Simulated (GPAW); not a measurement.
# A resonance of the Ti K edge of TiSi2 (Cmcm) against bond length

The cell was scaled uniformly, with the atoms at fixed fractional places, and the Ti K spectrum of atom 1 (4 Si at 2.58 Å, 4 Si at 2.66 Å and 2 Si at 2.81 Å (10-fold, site symmetry m2m) at V × 1) was computed each time (GPAW, LDA, excited-electron core hole (neutral cell), 12-atom cell with 5.0 Å between holes, 7×7×5 k points, dipole transitions, Gaussian full width 0.94 eV up to 4 eV, rising linearly to 3.5 eV at 25 eV). One of the maxima over 12 eV that can be followed through the series is drawn at random; its energy counts from each run's own zero, the lowest empty level, and is refined by a parabola through three grid points.

| volume | nearest distance R (Å) | maximum (eV) |
| --- | --- | --- |
| V × 0.94 | 2.528 | 16.10 |
| V × 0.97 | 2.555 | 15.78 |
| V × 1 | 2.581 | ? |
| V × 1.03 | 2.606 | 15.17 |
| V × 1.06 | 2.632 | 14.89 |

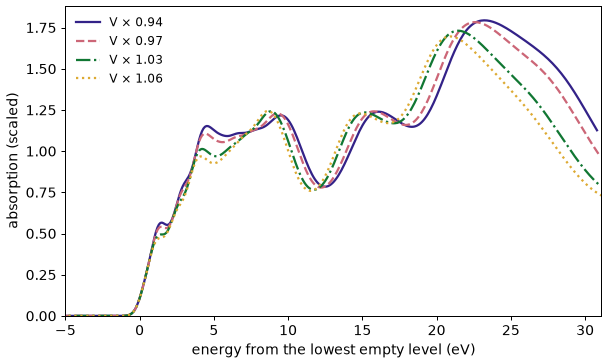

The spectra of the runs whose value is given.

**Question.** A scattering resonance should follow E = a + b/R². Fit this to the given rows and predict the maximum at V × 1.

With x = 1/R²: 0.15648, 0.15319, 0.14725 and 0.14435 Å⁻², mean 0.15032; the mean of E is 15.485 eV. Σ(x − x̄)(E − Ē) = 0.009154 and Σ(x − x̄)² = 9.125e-05, so b = 100.3 eV Å² and a = 15.485 − 100.3 × 0.15032 = 0.40 eV. The line passes the given rows within 0.01 eV. At R = 2.581 Å, x = 0.15011 and E = 15.46 eV. The run gives 15.47 eV: the interpolation misses by -0.01 eV, against a total move of 1.21 eV over the series. The offset a shouldn't be read as the rule's energy origin: the zero itself moves with volume. Over so small a range of R any smooth trend fits this form. Quadrupole 1s→3d transitions, which feed the pre-edge, are not in the dipole spectrum. The holes are only 5.0 Å apart, so the shape is probably not converged with cell size; no larger cell was run here.

Measured cost of this study's runs, whether or not they are used above (GPAW, LDA, TiSi2, cutoff 430 eV), all on 4 MPI ranks of AMD EPYC 9R14 (Zen 4), shared host:

| run | atoms | k-mesh | spectrum's k-mesh | empty bands | core hole | wall time |
| --- | --- | --- | --- | --- | --- | --- |
| SCF | 6 | 7×7×7 | – | – | – | 29 s |
| core-level spectrum | 12 | 5×5×4 | 7×7×5 | 124 | XCH | 3 min |
| core-level spectrum | 12 | 5×5×4 | 7×7×5 | 118 | XCH | 2.8 min |
| core-level spectrum | 12 | 5×5×4 | 7×7×5 | 121 | XCH | 2.9 min |
| core-level spectrum | 12 | 5×5×4 | 7×7×5 | 127 | XCH | 2.9 min |
| core-level spectrum | 12 | 5×5×4 | 7×7×5 | 130 | XCH | 3.2 min |

[Hosts, paths, dates, database ids (printed as entryN), source tags and the programs' standing remarks are cut or masked in the printed files.]

[Lists of maxima count a maximum above −3 eV only where it reaches 4 % of the highest in the window and stands out from its surroundings by 2 % of it (1.5 % where it reaches 55 %); shoulders and weaker maxima are passed over, and of the rest the first, up to two pre-edge ones and the few strongest are named.]
